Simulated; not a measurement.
# LiB$_{6}$N$_{6}$ (charge +1): single-point calculation

- system: LiB$_{6}$N$_{6}$ (defect cell, 13 atoms in the cell, total charge +1)
- method: DFT LDA+D3(BJ), scalar-relativistic, plane waves, PAW, PAW set soft_1, no spin polarisation

The structure derives from a Materials Project entry. Figures and captions count atoms from 1; the log counts them from 0 in places.

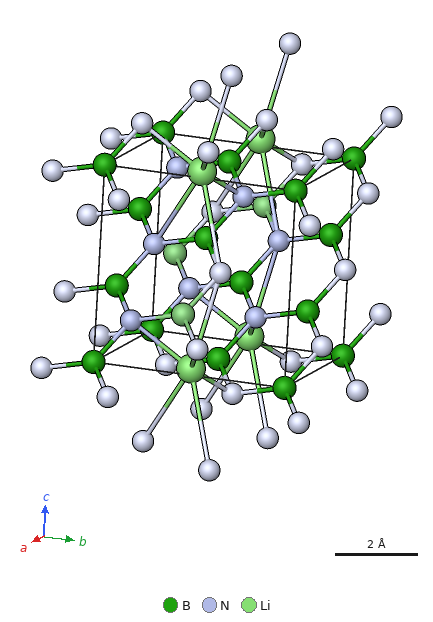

Fig. 1: The structure (ball-and-stick view of the cell of the calculation, seen slightly off an axis; neighbours outside the cell are drawn fainter).

### Results in brief

| quantity | value |
| --- | --- |
| outcome | converged |
| electrons treated | 50 |
| free energy | −3368.6593 eV |
| Fermi energy | 7.944 eV |
| gap on the k-point mesh | 3.07 eV |
| pressure | 21.91 GPa |
| largest force (length of the vector) | 6.651 eV/Å |
| hardware | 4 threads of Intel Xeon (Sapphire Rapids), 32 GiB of memory available, shared host |
| wall time | 6.6 s (CPU time 25 s) |
| peak memory | 0.57 GiB |

Notes on the run: the PAW datasets were made with another functional; the dispersion correction has no parameters fitted for this combination and takes those fitted for PBE.

### Input
```yaml
crystal:
  lattice:
    - [-1.2408931374, 3.5821499345, -2.9841496014]
    - [3.7226794122, 0.7164299869, 2.9841496014]
    - [2.4817862748, -2.8657199476, -2.9841496014]
  atoms:
    - { symbol: B, position: [0.3332959209, 1.60339e-05, 0.6666239096] }
    - { symbol: B, position: [0.6666292542, 1.60339e-05, 0.3332905763] }
    - { symbol: B, position: [0.9999625876, 1.60339e-05, 0.9999572429] }
    - { symbol: B, position: [0.8332959209, 0.5000160339, 0.6666239096] }
    - { symbol: B, position: [0.1666292542, 0.5000160339, 0.3332905763] }
    - { symbol: B, position: [0.4999625876, 0.5000160339, 0.9999572429] }
    - { symbol: "N", position: [0.9455322458, 0.1662004661, 0.2234654237] }
    - { symbol: "N", position: [0.2788655791, 0.1662004661, 0.8901320904] }
    - { symbol: "N", position: [0.6121989124, 0.1662004661, 0.5567987571] }
    - { symbol: "N", position: [0.4455322458, 0.6662004661, 0.2234654237] }
    - { symbol: "N", position: [0.7788655791, 0.6662004661, 0.8901320904] }
    - { symbol: "N", position: [0.1121989124, 0.6662004661, 0.5567987571] }
    - { symbol: Li, position: [0.9721848098, 0.5000160339, 1.0277350207] }
total_charge: 1
basis:
  ecutwfc: 420
kpoints:
  mp_grid: { grid: [6, 6, 4] }
hamiltonian:
  xc: lda
  pseudopotentials: { kind: paw, paw: { folder: soft_1 } }
  dispersion: d3bj
scf:
  occupations: { method: gaussian, width: 0.05 }
output:
  forces: true
  stress: true
  eigenvalues: true
  write_density: true
  write_potential: true
  elf: true
  volumetric_format: npy
```

Launched with:
```bash
dft run input.yaml --threads 4 --pin off --max-ram 8192MiB --backend cpu --events-out ev --progress --plain --runs-dir out
```

### What the program printed
```
Warning: [file] the record states the generating functional pbe (its physics header spells it `PBE`), which answers neither for hamiltonian.xc's functional nor for the lda family's — results may be inconsistent (PPs are generated against a specific XC)
Warning: [file] the record states the generating functional pbe (its physics header spells it `PBE`), which answers neither for hamiltonian.xc's functional nor for the lda family's — results may be inconsistent (PPs are generated against a specific XC)
Warning: [file] the record states the generating functional pbe (its physics header spells it `PBE`), which answers neither for hamiltonian.xc's functional nor for the lda family's — results may be inconsistent (PPs are generated against a specific XC)
Warning: the engine holds no damping parameters fitted to this dispersion correction and functional, so the run takes those fitted to pbe (hamiltonian.dispersion, under Limitations)
Engine: dft, x86_64-unknown-linux-gnu
Pseudopotentials: kind: paw
Pseudopotential: B, paw, valence charge 3, recommended cutoff 420 eV (normal), [file]
Pseudopotential: N, paw, valence charge 5, recommended cutoff 420 eV (normal), [file]
Pseudopotential: Li, paw, valence charge 3, recommended cutoff 420 eV (normal), [file]
Functional definition: SPW92
  exchange = slater_x
  correlation = pw_c
Crystal: 13 atoms, lattice volume = 95.506 Å³
Basis set: ecut = 420 eV, 1853 PW (Γ)
Bands: 38, of which v1, the nominal top of the filled ones, is band 25 counted from 1 (24 counted from 0)
Symmetry: 1 space group operations
Space group: P1 (ITA 1), of the structure as read, at distance tolerance 4.6e-5 Å
k-points: 76 of 144 (time reversal used)
Non-local potential: B, projectors of the file, l = 0: 2, l = 1: 2, l = 2: 1
Non-local potential: N, projectors of the file, l = 0: 2, l = 1: 2, l = 2: 1
Non-local potential: Li, projectors of the file, l = 0: 3, l = 1: 2, l = 2: 1
PAW form: soft (Blöchl's): semilocal exchange-correlation on the pseudo side does not see the compensation charge
PAW frozen core: B, regenerated for the run's functional, and the local potential with it (the file was generated under x = pbe(κ = 0.804, μ = 0.2195149727645171), c = pbe(β = 0.06672455060314922))
PAW frozen core: N, regenerated for the run's functional, and the local potential with it (the file was generated under x = pbe(κ = 0.804, μ = 0.2195149727645171), c = pbe(β = 0.06672455060314922))
PAW one-centre angular grid: B, 110 points (default); XC on 64 Gauss nodes
PAW one-centre angular grid: N, 110 points (default); XC on 64 Gauss nodes
PAW one-centre angular grid: Li, 110 points (default); XC on 64 Gauss nodes
Initial density: superposition of atomic densities (chi_scale 0.1, normalization cell, long waves kept (reshape's long-wave potential 0.03 eV rms))
Initial wavefunctions: pseudopotential atomic-orbital guess
Functional: x = slater, c = lda
SCF iter   1: F=—  HF=-3379.728119 eV  |F-HF|=—  |Δ(HF+E_count)|=         —  Δρ=1.73e-1  dr2=2.82e1  ethr=3.10e-3  ⟨swp⟩=6.2  Hψ=13884  notcnv=0  defer=138
preconditioner: auto → Resta (q_TF=auto, 2.449 Å⁻¹)  ε∞=3.3  [insulator: Δε(μ)=3.986 eV  Ē_g=17.365 eV  σ=0.050 eV  W_gap=1.00  n_scr=20 (ndim 8)  ℏωp=26.3 eV  f_vac=0.000  D(μ)=0.00/eV (n_scr^D=0)  ε∞_Penn≈3.3]
SCF iter   2: F=—  HF=-3370.464457 eV  |F-HF|=—  |Δ(HF+E_count)|=    9.26e0  Δρ=6.86e-2  dr2=4.06e0  ethr=3.10e-3  ⟨swp⟩=4.0  Hψ=7357  notcnv=0  defer=611
SCF iter   3: F=—  HF=-3368.920449 eV  |F-HF|=—  |Δ(HF+E_count)|=    1.54e0  Δρ=2.48e-2  dr2=6.42e-1  ethr=3.10e-3  ⟨swp⟩=2.6  Hψ=4597  notcnv=0  defer=607
SCF iter   4: F=—  HF=-3368.659013 eV  |F-HF|=—  |Δ(HF+E_count)|=   2.61e-1  Δρ=4.16e-3  dr2=1.31e-2  ethr=1.28e-3  ⟨swp⟩=3.0  Hψ=5309  notcnv=0  defer=588
SCF iter   5: F=—  HF=-3368.659607 eV  |F-HF|=—  |Δ(HF+E_count)|=   5.94e-4  Δρ=1.89e-3  dr2=2.83e-3  ethr=2.62e-5  ⟨swp⟩=2.2  Hψ=4312  notcnv=0  defer=588
SCF iter   6: F=—  HF=-3368.659330 eV  |F-HF|=—  |Δ(HF+E_count)|=   2.77e-4  Δρ=4.87e-4  dr2=1.93e-4  ethr=5.66e-6  ⟨swp⟩=2.0  Hψ=4105  notcnv=0  defer=588
SCF iter   7: F=—  HF=-3368.659325 eV  |F-HF|=—  |Δ(HF+E_count)|=   5.39e-6  Δρ=8.59e-5  dr2=4.01e-6  ethr=3.86e-7  ⟨swp⟩=2.3  Hψ=3821  notcnv=0  defer=588
SCF iter   8: F=—  HF=-3368.659330 eV  |F-HF|=—  |Δ(HF+E_count)|=   5.22e-6  Δρ=3.07e-5  dr2=7.67e-7  ethr=8.03e-9  ⟨swp⟩=2.0  Hψ=4235  notcnv=0  defer=588
SCF iter   9: F=-3368.659330 eV  HF=-3368.659330 eV  |F-HF|=8.26e-9  |Δ(HF+E_count)|=   1.71e-7  Δρ=6.43e-6  dr2=2.84e-8  ethr=2.00e-10  ⟨swp⟩=16.4  Hψ=25745  notcnv=0
SCF 1 converged in 9 iterations: F = -3368.659330 eV  dr2 = 2.84e-8
  greatest PAW one-centre occupation: 1.001 electrons in one spin orbital (limit 2), on the Li atom at site 12 (counted from 0), in its partial waves of l = 0
SCF converged after 9 iterations
Free energy (F): -3368.659330 eV
Harris-Foulkes:  -3368.659330 eV  (|F-HF|=8.26e-9)
Internal energy: -3368.659330 eV  (E = F + TS)
E sigma→0 (E₀):  -3368.659330 eV
Fermi energy:    7.944404 eV
--- Per-component energies (eV) ---
  E_band       = -112.238381
  E_kinetic    = 1107.567385
  E_local      = -1745.780937  (includes V_loc(G=0)·N_el)
  E_nonlocal   = 252.829743
  E_hartree    = 563.181507
  E_xc         = -551.225126
  E_vxc        = -683.785742  (∫ρ·V_xc dr)
  E_paw        = -1174.415701  (= ΣΔE_a)
  E_vpaw       = -169.439265  (= ΣTr[D̂ρ^β])
  E_aug_tail   = 0.006015  (compensation charges beyond the density's cutoff)
  E_ewald      = -1819.213175
  E_disp       = -2.364312  (pairwise vdW)
  E_core_change = 0.755270  (= ΣΔE_core)
  E_smearing   = -0.000000  (= −TS)
  E_closure    = -0.000000  (closes the sum)
  E_deformation_potential = 17.134041  (in the stress; not in F)
  Σ components = -3368.659330   (vs F -3368.659330, Δ=0.00e0)
--- Forces (eV/Å), atoms counted from 1 ---
  atom   1  B      0.14254505     0.08511922     0.22582393
  atom   2  B      0.33386649    -0.21260295    -0.15410299
  atom   3  B      0.08072194     0.49169230     0.09123441
  atom   4  B     -1.80044978     1.03665656     3.75006421
  atom   5  B      1.86068093    -0.68471819    -6.34815867
  atom   6  B     -0.26094129    -0.49564658     0.33921506
  atom   7  N      0.17983978     0.04423017     0.23734602
  atom   8  N      0.17522934    -0.09049791    -0.02418144
  atom   9  N      0.46629333     0.13802782    -0.33291869
  atom  10  N     -0.12177037    -0.43318263     0.59763496
  atom  11  N      1.00135935    -0.30983915     2.66342046
  atom  12  N     -0.30853129    -0.16353232     0.14905739
  atom  13  Li    -1.74884570     0.59429271    -1.19437002
  max |Σ_I F_I| component: 6.47e-5 eV/Å
--- Stress (GPa, compression-positive) ---
       15.441901      -1.717890      -2.635244
       -1.717890      13.343654       2.871415
       -2.635245       2.871415      36.949011
  P = ⅓ Tr σ = 21.9115 GPa (219.115 kbar)
--- Band table (eV; the first three rows and the last of 76) ---
  k-point 0: bands = ["-37.2530", "-11.4584", "-9.3316", "-8.9127", "-8.2011", "-8.0536", "-7.9043", "-2.6814", "-1.8971", "-1.7362", "-0.6051", "-0.5723", "0.9134", "1.1237", "2.1640", "2.3222", "2.6034", "2.6450", "2.7329", "2.8544", "4.2339", "4.7569", "5.1311", "5.1453", "5.8586", "11.1469", "12.0225", "12.1941", "12.5293", "13.6849", "13.9522", "16.6665", "16.7210", "16.9727", "17.8678", "18.0511", "18.2238", "18.6460"]
  k-point 1: bands = ["-37.2530", "-11.2703", "-9.9816", "-8.4979", "-8.1912", "-7.9703", "-7.8940", "-2.5124", "-2.4043", "-1.8794", "-1.2594", "0.3043", "1.0913", "1.6734", "1.9623", "1.9823", "2.2709", "2.4087", "3.4536", "3.8428", "4.0983", "4.5311", "4.8825", "5.3025", "5.3891", "10.7213", "11.8482", "12.0688", "12.2671", "13.5177", "15.4807", "16.4307", "16.8412", "17.2069", "17.3903", "18.0632", "18.4111", "18.6758"]
  k-point 2: bands = ["-37.2529", "-10.7443", "-10.7377", "-8.3610", "-8.1939", "-7.9055", "-7.8003", "-2.7253", "-2.3920", "-1.8478", "-1.7429", "0.8724", "1.0989", "1.5414", "2.0467", "2.1098", "2.2723", "3.0272", "3.2050", "4.1026", "4.2658", "4.3629", "4.7167", "4.8887", "5.7800", "9.4800", "11.6500", "12.1345", "12.1896", "15.1785", "15.4111", "16.2900", "16.7478", "17.6007", "17.8105", "17.9880", "18.3227", "18.6767"]
  k-point 75: bands = ["-37.2529", "-11.0101", "-9.4459", "-9.3931", "-8.3345", "-8.1519", "-7.8894", "-2.5819", "-1.8139", "-1.5848", "-0.5396", "-0.4117", "-0.3405", "1.0265", "1.1219", "2.1440", "2.7137", "2.8621", "4.2120", "4.8159", "5.0227", "5.0795", "5.0934", "5.7240", "5.8442", "10.1123", "10.7433", "11.3214", "12.8011", "13.4283", "15.1165", "15.7279", "16.2021", "16.8820", "17.6271", "17.7608", "17.8675", "17.9301"]
```

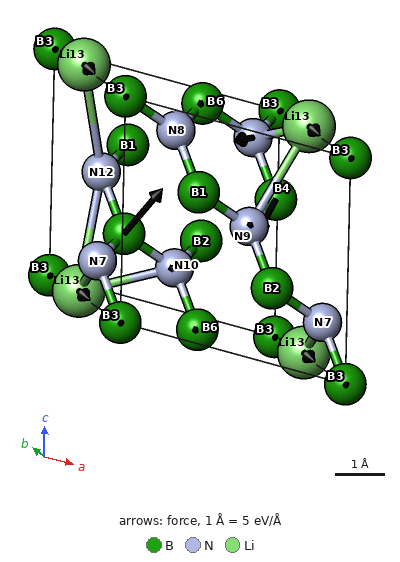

Fig. 2: Forces on the atoms as black arrows (ball-and-stick view of the cell of the calculation, seen slightly off an axis; atoms are numbered from 1 in the order of the input); the smallest are left out. The largest act on B5 (6.65 eV/Å); B4 (4.29 eV/Å); N11 (2.86 eV/Å); Li13 (2.20 eV/Å). The geometry is not a stationary point of this energy.

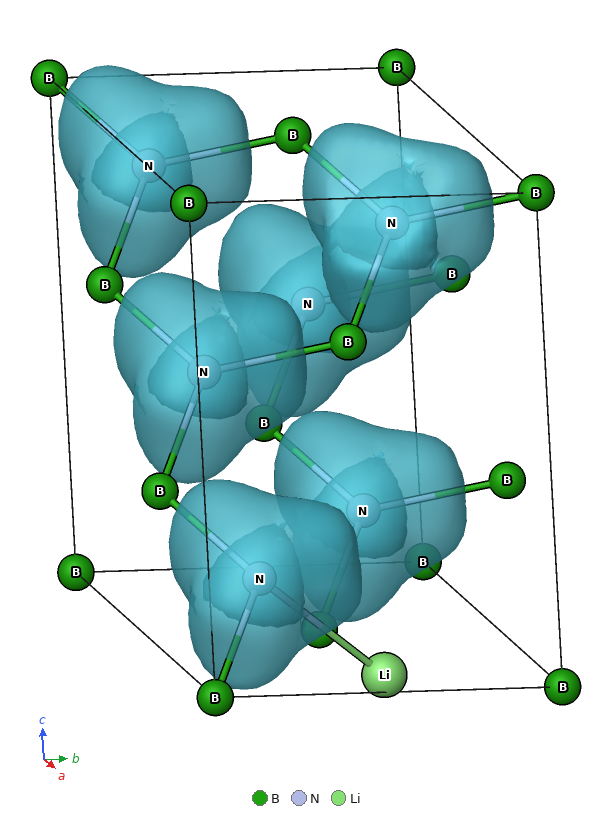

Fig. 3: Isosurface of the electron localisation function at 0.7 (cyan), seen slightly off an axis. Core shells and regions of very low density are left out. Sticks mark near contacts. The outline is the calculation cell. Values along the shortest contacts: Li–N (1.58 Å): the ELF is about 0.65 at the midpoint. Core electrons are frozen (PAW), so the fields are smoothed inside the atomic spheres.

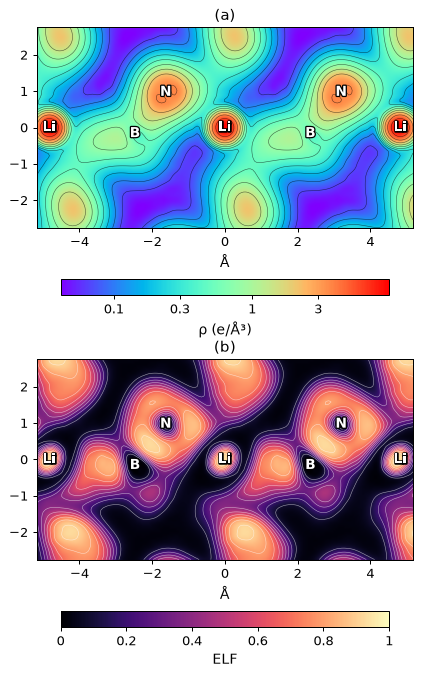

Fig. 4: (a) valence pseudo-density; (b) ELF on the (100) plane of the calculation cell. The section cuts through B, N and Li sites. B–N (1.43 Å): the density is about 1.8 e/Å³ at the midpoint; the ELF peaks at about 0.95 between the atoms (a shared but strongly polarised pair). Away from the nuclei the density in this plane falls to 0.04 e/Å³ at its lowest. The strong features right at Li lie inside the PAW spheres (semicore, d or f shells) and say nothing about bonding.
